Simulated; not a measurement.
# Angle-resolved view of monolayer H-MoSe2, part 4 of 5

How far below the vacuum do the levels of monolayer H-MoSe2 lie, and where along the normal do they sit?

From the literature, measured:
- Band energy, valence band maximum at K minus that at Gamma: 0.44 eV (micro-ARPES; exfoliated monolayer, graphene cap, graphite support; 110 K; Monolayer on graphite with graphene cap; analyzer energy resolution about 50 meV). “Determination of band offsets, hybridization, and exciton binding in 2D semiconductor heterostructures”, 2017, pmc:5298850.
- Spin–orbit splitting, valence band splitting at K: 180 meV (ARPES (earlier work); monolayer MoSe2; rounded literature value quoted for comparison). Quoted in “Electronic Structure, Surface Doping, and Optical Response in Epitaxial WSe2 Thin Films”, 2016, arxiv:1603.06308.
- Band energy, conduction band Q point against Fermi level: 0.86 eV (scanning tunneling spectroscopy; MBE-grown single layer on graphite; 77 K; sample bias relative to Fermi level; depends on doping and substrate alignment; compare only differences between critical points). “Probing critical point energies of transition metal dichalcogenides: surprising indirect gap of single layer SL-WSe2”, 2014, arxiv:1412.8487.

DFT, PBE, plane-wave PAW, default files, scalar-relativistic (the session's first sound run).

So far, gap on the k-mesh (eV): step 2 (the crystal that the slab is cut from) 0.888.

### 5. With spin–orbit coupling

This step: DFT, PBE, plane-wave PAW, default files, with spin-orbit coupling.

Spin–orbit coupling splits and shifts levels of heavy atoms, so the bands are solved again with spinors.

input.yaml reads:

```yaml
crystal:
  lattice:
    - [3.2880000002, 0.0, 0.0]
    - [-1.6440000001, 2.8474915278, 0.0]
    - [0.0, 0.0, 18.225]
  atoms:
    - { symbol: Se, position: [0.6666666667, 0.3333333333, 0.5918096258] }
    - { symbol: Mo, position: [0.3333333333, 0.6666666667, 0.5] }
    - { symbol: Se, position: [0.6666666667, 0.3333333333, 0.4081903742] }
kpoints:
  mp_grid: { grid: [12, 12, 1] }
  band_path:
    path:
      - [0.3333333333333, 0.3333333333333, 0.0]
      - [0.0, 0.0, 0.0]
      - [0.5, 0.0, 0.0]
      - [0.3333333333333, 0.3333333333333, 0.0]
    npoints: 20
scf:
  occupations: { method: fermi_dirac, width: 0.02 }
  n_extra_bands: 16
hamiltonian:
  xc: pbe
  pseudopotentials: { kind: paw_fr }
output:
  forces: true
  write_potential: true
  volumetric_format: []
  fatbands: true
magnetization:
  noncollinear: true
  spin_orbit: true
```

The run is started by

```console
$ dft run input.yaml --threads 2 --pin off --max-ram 4096MiB --backend cpu --events-out ev --progress --plain --runs-dir out
```

Numbers of over 12 decimals in the logs are rounded to 6 here.

Log:

```text
[...]
non-collinear run that drives no moment, with spin-orbit: no starting moment large enough to seed its density (crystal.atoms[].spin), no starting occupations that ask for one, no magnetisation constraint and no magnetic field, so the semilocal B_xc is pinned to zero
Crystal: 3 atoms, lattice volume = 170.633 Å³
Basis set: ecut = 420 eV, 3397 PW (Γ), exchange–correlation on 48×48×250 points (8 copies of the dense FFT grid, shifted against one another)
Bands: 62, of which v1, the nominal top of the filled ones, is band 46 counted from 1 (45 counted from 0)
Symmetry: 12 space group operations + 12 with time reversal
[...]
k-points: 19 of 144 (time reversal used)
Projection manifold: j_resolved (fully-relativistic pseudo-atomic orbitals)
[...]
SCF iter   1: F=—  HF=-15898.711922 eV  |F-HF|=—  |Δ(HF+E_count)|=         —  Δρ=4.19e-2  dr2=4.39e0  dr2_m=0.00e0 (ungated)  ethr=3.10e-3  |M|=0.00e0 ∫|m|=0.00e0 μB  |m|>n=0.0e0 m-floor=0.0e0 τ_xc=0.0e0  β_m=0.30  ⟨swp⟩=11.2  Hψ=6722  notcnv=0  defer=34
[...]
SCF iter   9: F=-15897.716273 eV  HF=-15897.716273 eV  |F-HF|=1.15e-8  |Δ(HF+E_count)|=   2.66e-8  Δρ=2.20e-6  dr2=1.28e-8  dr2_m=0.00e0 (ungated)  ethr=2.17e-10  |M|=0.00e0 ∫|m|=0.00e0 μB  |m|>n=0.0e0 m-floor=0.0e0 τ_xc=0.0e0  ⟨swp⟩=20.8  Hψ=9272  notcnv=0
SCF 1 converged in 9 iterations: F = -15897.716273 eV  dr2 = 1.28e-8
[...]
SCF converged after 9 iterations
Magnetization: |M| = 0.0000 μB,  M = (+0.0000, +0.0000, +0.0000) μB
Absolute magnetization: 0.0000 μB (∫|m|)
  site 0: m = (+0.0000, +0.0000, +0.0000) μB, |m| = 0.0000 μB  (R = 1.04 Å)
  site 1: m = (+0.0000, +0.0000, +0.0000) μB, |m| = 0.0000 μB  (R = 1.04 Å)
  site 2: m = (+0.0000, +0.0000, +0.0000) μB, |m| = 0.0000 μB  (R = 1.04 Å)
Free energy (F): -15897.716273 eV
[...]
Internal energy: -15897.716273 eV  (E = F + TS)
E sigma→0 (E₀):  -15897.716273 eV
Fermi energy:    1.678210 eV
[...]
--- Forces (eV/Å), atoms counted from 1 ---
  atom   1  Se    -0.00000000     0.00000000     0.11716753
  atom   2  Mo     0.00000000    -0.00000000     0.00000000
  atom   3  Se     0.00000000     0.00000000    -0.11716753
  max |Σ_I F_I| component: 4.39e-17 eV/Å
--- Band table (eV; the first three rows and the last of 19) ---
  k-point 0: bands = [... 42 lower, -0.1512, -0.1512, 0.5484, 0.5484, 3.6415, 3.6415, 3.9033, 3.9033, ... 12 higher]
  k-point 1: bands = [... 42 lower, -0.1055, -0.1055, 0.5237, 0.5237, 3.4683, 3.4683, 3.5540, 3.5540, ... 12 higher]
  k-point 2: bands = [... 42 lower, -0.1651, -0.1651, 0.3753, 0.3753, 2.9324, 2.9324, 3.2203, 3.2203, ... 12 higher]
  k-point 18: bands = [... 42 lower, -1.3176, -1.2908, 0.7825, 0.9671, 2.3970, 2.4185, 3.4190, 3.4331, ... 12 higher]
```

Wall time 98 s (2 threads of Arm Neoverse V2, shared host); peak memory 1 GiB.

Numbers from this step:

| Property | Result |
| --- | --- |
| free energy | -15897.7163 eV |
| Fermi energy | 1.678 eV |
| gap on the k-mesh | 1.430 eV |
| gap on the path | 1.430 eV |
| least direct gap on the path | 1.430 eV |
| valence top on path | 0 eV |
| ionisation potential, upper face | 5.186 eV |
| upper vacuum level less the lowest empty level (Kohn–Sham affinity) | 3.756 eV |
| ionisation potential, lower face | 5.186 eV |

Electronic bands along the path, in eV, zero at the valence-band maximum; v1 is the highest filled band, c1 the lowest empty one:

| point | v4 | v3 | v2 | v1 | c1 | c2 | c3 | c4 |
| --- | --- | --- | --- | --- | --- | --- | --- | --- |
| K | -2.29 | -2.26 | -0.18 | 0.00 | 1.43 | 1.45 | 2.45 | 2.47 |
| Γ | -1.12 | -1.12 | -0.42 | -0.42 | 2.67 | 2.67 | 2.94 | 2.94 |
| M | -0.84 | -0.84 | -0.69 | -0.69 | 1.85 | 1.85 | 2.27 | 2.27 |
| K | -2.29 | -2.26 | -0.18 | 0.00 | 1.43 | 1.45 | 2.45 | 2.47 |

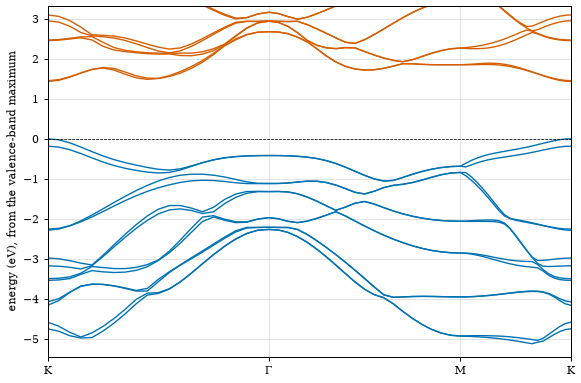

Electronic bands along the path; lines of filled and empty bands in two colours.

The two runs compared:

| quantity | this run | base run | difference |
| --- | --- | --- | --- |
| ionisation potential, upper face (eV) | 5.1861 | 5.2853 | -0.0992 |
| upper vacuum level less the lowest empty level (Kohn–Sham affinity) (eV) | 3.7563 | 3.748 | 0.00830 |
| gap on the k-mesh (eV) | 1.4298 | 1.5373 | -0.107 |

The two runs differ clearly in the gap on the k-mesh: 1.43 eV against 1.54 eV.

### 6. A slab without images along the normal

This step: DFT, PBE, plane-wave PAW, default files, scalar-relativistic.

Cutting the Coulomb interaction along the normal removes the images by another route.

input.yaml reads:

```yaml
crystal:
  lattice:
    - [3.2880000002, 0.0, 0.0]
    - [-1.6440000001, 2.8474915278, 0.0]
    - [0.0, 0.0, 18.225]
  atoms:
    - { symbol: Se, position: [0.6666666667, 0.3333333333, 0.5918096258] }
    - { symbol: Mo, position: [0.3333333333, 0.6666666667, 0.5] }
    - { symbol: Se, position: [0.6666666667, 0.3333333333, 0.4081903742] }
  periodic: [true, true, false]
kpoints:
  mp_grid: { grid: [12, 12, 1] }
scf:
  occupations: { method: fermi_dirac, width: 0.02 }
  n_extra_bands: 8
hamiltonian:
  xc: pbe
  pseudopotentials: { kind: paw }
output:
  forces: true
  write_potential: true
  volumetric_format: []
  dos:
    projected: true
    de: 0.05
    e_range: [-30, 12]
    method: { smearing: { sigma: 0.12, scheme: gaussian } }
```

Log:

```text
Warning: crystal.periodic: the lattice vector that does not repeat stood 0.000° off the slab's normal, 18.225 Å along it as the deck builds it. The run solves the slab on a vector along the normal, 30.493 Å long, with every atom where it was (on the deck's vector they left 14.88 Å outside them, and the widest stretch free of ions among them is 1.67 Å). A fractional position that the run reports is one of the run's ce [...]
crystal.periodic: the lattice vector that does not repeat stood 0.000° off the slab's normal, 18.225 Å along it as the deck builds it. The run solves the slab on a vector along the normal, 30.493 Å long, with every atom where it was (on the deck's vector they left 14.88 Å outside them, and the widest stretch free of ions among them is 1.67 Å). A fractional position that the run reports is one of the run's cell, which [...]
[...]
Crystal: 3 atoms, lattice volume = 285.492 Å³
Basis set: ecut = 420 eV, 5681 PW (Γ), exchange–correlation on 48×48×432 points (8 copies of the dense FFT grid, shifted against one another)
Bands: 31, of which v1, the nominal top of the filled ones, is band 23 counted from 1 (22 counted from 0)
Symmetry: 12 space group operations
[...]
k-points: 19 of 144 (time reversal used)
[...]
SCF iter   1: F=—  HF=-15896.212873 eV  |F-HF|=—  |Δ(HF+E_count)|=         —  Δρ=2.29e-3  dr2=4.77e-3  ethr=1.77e-3  ⟨swp⟩=14.5  Hψ=4186  notcnv=0  defer=1
[...]
SCF iter   7: F=-15896.218415 eV  HF=-15896.218415 eV  |F-HF|=8.48e-8  |Δ(HF+E_count)|=   5.22e-7  Δρ=2.81e-6  dr2=1.56e-8  ethr=2.17e-10  ⟨swp⟩=26.4  Hψ=6031  notcnv=0
SCF 1 converged in 7 iterations: F = -15896.218415 eV  dr2 = 1.56e-8
[...]
WARN: The input density's exchange-correlation potential varies sharply where the density is thin. Do not read a vacuum level from v_tot or v_xc, or from such a field of the output density. On a cell that repeats whose density bears no net charge and no dipole along the vacuum's axis use v_es (v_loc + v_h of the components); under efield.dipole_correction with no amplitude use v_es + v_field, which holds any external [...]
SCF converged after 7 iterations
Free energy (F): -15896.218415 eV
[...]
Internal energy: -15896.218415 eV  (E = F + TS)
E sigma→0 (E₀):  -15896.218415 eV
Fermi energy:    -4.517864 eV
[...]
--- Forces (eV/Å), atoms counted from 1 ---
  atom   1  Se    -0.00000000     0.00000000     0.11228441
  atom   2  Mo     0.00000000    -0.00000000    -0.00000000
  atom   3  Se    -0.00000000     0.00000000    -0.11228441
  max |Σ_I F_I| component: 1.97e-17 eV/Å
--- Band table (eV; the first three rows and the last of 19) ---
  k-point 0: bands = [... 19 lower, -7.2076, -6.3991, -6.3991, -5.6277, -2.3769, -2.3769, -2.1469, -2.1469, ... 4 higher]
  k-point 1: bands = [... 19 lower, -7.2958, -6.5577, -6.2767, -5.6513, -2.6561, -2.5836, -2.2939, -2.2326, ... 4 higher]
  k-point 2: bands = [... 19 lower, -7.0245, -6.9342, -6.3238, -5.7955, -3.2229, -2.9319, -2.6398, -1.9105, ... 4 higher]
  k-point 18: bands = [... 19 lower, -8.6922, -8.2736, -7.4591, -5.2853, -3.7480, -2.7364, -2.1708, -0.8354, ... 4 higher]
  ° read free of the cell's end (the report's vacuum.weakly_bound_levels)
```

Run time: 8.6 s. Hardware: 2 threads; peak memory 0.53 GiB; 17 s of CPU time.

Numbers from this step:

- free energy: -15896.2184 eV
- Fermi energy: -4.518 eV
- gap on the k-mesh: 1.537 eV
- ionisation potential, upper face: 5.285 eV
- upper vacuum level less the lowest empty level (Kohn–Sham affinity): 3.748 eV
- ionisation potential, lower face: 5.285 eV

From the valence-band maximum. The planar mean, electrostatic potential by z:

| z (Å) | planar mean, electrostatic potential (eV) |
| --- | --- |
| 0 | 5.29 |
| 2 | 5.29 |
| 4 | 5.28 |
| 6 | 4.53 |
| 8 | -5.19 |
| 10 | -5.51 |
| 12 | 3.84 |
| 14 | 5.28 |
| 16 | 5.29 |
| 18 | 5.29 |
| 20 | 5.29 |
| 22 | 5.29 |
| 24 | 5.29 |
| 26 | 5.29 |
| 28 | 5.29 |
| 30 | 5.29 |

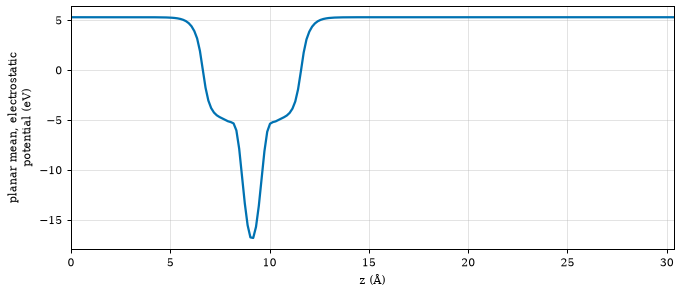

Planar mean, electrostatic potential against z.

The two runs compared:

| quantity | this run | base run | difference |
| --- | --- | --- | --- |
| ionisation potential, upper face (eV) | 5.2852 | 5.2853 | -1.0e-4 |
| upper vacuum level less the lowest empty level (Kohn–Sham affinity) (eV) | 3.7479 | 3.748 | -1.0e-4 |
| gap on the k-mesh (eV) | 1.5373 | 1.5373 | 5.3e-6 |

The ionisation potential, upper vacuum level less the lowest empty level (Kohn–Sham affinity) and gap on the k-mesh move by 0.00 eV at most against the base run, and the converged energy is the same to the last digits.

### 7. Maps in the surface zone

Analysers record intensity over the zone at fixed energy, so the same weights are taken on a square grid of wave vectors.

input.yaml: that of step 6 with these lines changed.

```diff
@@ -9,3 +9,2 @@
     - { symbol: Se, position: [0.6666666667, 0.3333333333, 0.4081903742] }
-  periodic: [true, true, false]
 kpoints:
@@ -22,6 +21,18 @@
   volumetric_format: []
-  dos:
-    projected: true
-    de: 0.05
-    e_range: [-30, 12]
-    method: { smearing: { sigma: 0.12, scheme: gaussian } }
+  eigenstates:
+    kpoints:
+      - [0.2841236, -0.2620289, 0.0]
+      - [0.3736082, -0.3067712, 0.0]
+      - [0.4630927, -0.3515135, 0.0]
+      - [-0.4474227, -0.3962558, 0.0]
+      - [-0.3579382, -0.440998, 0.0]
+      - [-0.2684536, -0.4857403, 0.0]
+      # [... 73 more points ...]
+      - [-0.0894845, 0.0447423, 0.0]
+      - [0.0, 0.0, 0.0]
+    e_range: [-3.0, 1.5]
+    unfold:
+      supercell_matrix: [[1, 0, 0], [0, 1, 0], [0, 0, 1]]
+      layers:
+        axis: 3
+        edges: [0.192044, 0.433642, 0.455761, 0.544239, 0.566358, 0.807956]
```

Log:

```text
[...]
Crystal: 3 atoms, lattice volume = 170.633 Å³
Basis set: ecut = 420 eV, 3397 PW (Γ), exchange–correlation on 48×48×250 points (8 copies of the dense FFT grid, shifted against one another)
Bands: 31, of which v1, the nominal top of the filled ones, is band 23 counted from 1 (22 counted from 0)
Symmetry: 12 space group operations
[...]
k-points: 19 of 144 (time reversal used)
[...]
SCF iter   1: F=—  HF=-15896.211713 eV  |F-HF|=—  |Δ(HF+E_count)|=         —  Δρ=2.96e-3  dr2=4.96e-3  ethr=1.77e-3  ⟨swp⟩=9.3  Hψ=2891  notcnv=0
[...]
SCF iter   8: F=-15896.218422 eV  HF=-15896.218422 eV  |F-HF|=1.52e-8  |Δ(HF+E_count)|=   2.99e-8  Δρ=1.56e-6  dr2=3.85e-9  ethr=2.17e-10  ⟨swp⟩=12.1  Hψ=3800  notcnv=0
SCF 1 converged in 8 iterations: F = -15896.218422 eV  dr2 = 3.85e-9
[...]
SCF converged after 8 iterations
Free energy (F): -15896.218422 eV
[...]
Internal energy: -15896.218422 eV  (E = F + TS)
E sigma→0 (E₀):  -15896.218422 eV
Fermi energy:    1.636112 eV
[...]
--- Forces (eV/Å), atoms counted from 1 ---
  atom   1  Se     0.00000000     0.00000000     0.11228414
  atom   2  Mo     0.00000000    -0.00000000     0.00000000
  atom   3  Se     0.00000000     0.00000000    -0.11228414
  max |Σ_I F_I| component: 4.05e-17 eV/Å
--- Band table (eV; the first three rows and the last of 19) ---
  k-point 0: bands = [... 19 lower, -1.0536, -0.2451, -0.2451, 0.5263, 3.7770, 3.7770, 4.0071, 4.0071, ... 4 higher]
  k-point 1: bands = [... 19 lower, -1.1419, -0.4037, -0.1227, 0.5027, 3.4979, 3.5703, 3.8601, 3.9214, ... 4 higher]
  k-point 2: bands = [... 19 lower, -0.8706, -0.7802, -0.1699, 0.3585, 2.9311, 3.2221, 3.5142, 4.2435, ... 4 higher]
  k-point 18: bands = [... 19 lower, -2.5382, -2.1196, -1.3051, 0.8687, 2.4059, 3.4176, 3.9832, 5.3186, ... 4 higher]
```

The job ended after 19 s (2 threads; peak memory 0.52 GiB).

Numbers from this step:

```
Fermi energy : 1.636 eV
```

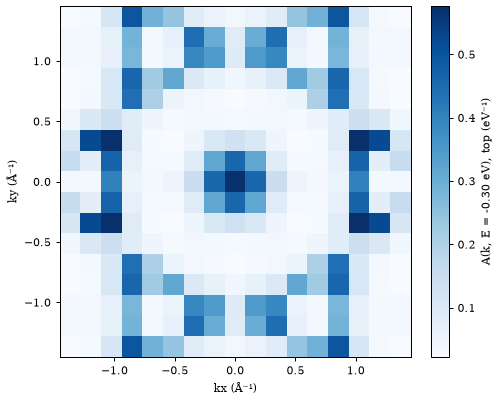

A(k, E = -0.30 eV), top over kx and ky. Zero: valence-band maximum; centre [0, 0, 0]; axes [1, 0, 0], [0, 1, 0].

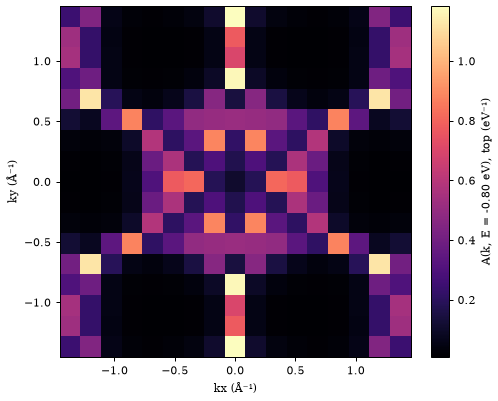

A(k, E = -0.80 eV), top over kx and ky. Zero: valence-band maximum; centre [0, 0, 0]; axes [1, 0, 0], [0, 1, 0].

Levels are drawn here with a half width of 0.08 eV, so heights of A(k,E) don't compare between steps with other widths.

In the map at -0.30 eV the intensity peaks 1.08 Å⁻¹ from the map's centre (the map runs past the first zone), and 27 % of the points pass 30 % of that peak; the grid step of 0.17 Å⁻¹ is coarse against sharp contours.

(Continued in part 5 of 5.)

[Logs are printed without paths, hosts, clocks, repeated set-up lines and the standing remarks that a program may print on its own settings, such as how far it seeks lower states.]

[Hosts, paths, dates, database ids (printed as entryN), source tags and the programs' standing remarks are cut or masked in the printed files.]

[Maps of the electrostatic potential energy from the program leave out the sawtooth potential of an applied field or a dipole correction, so their vacuum need not be flat; work functions include it.]
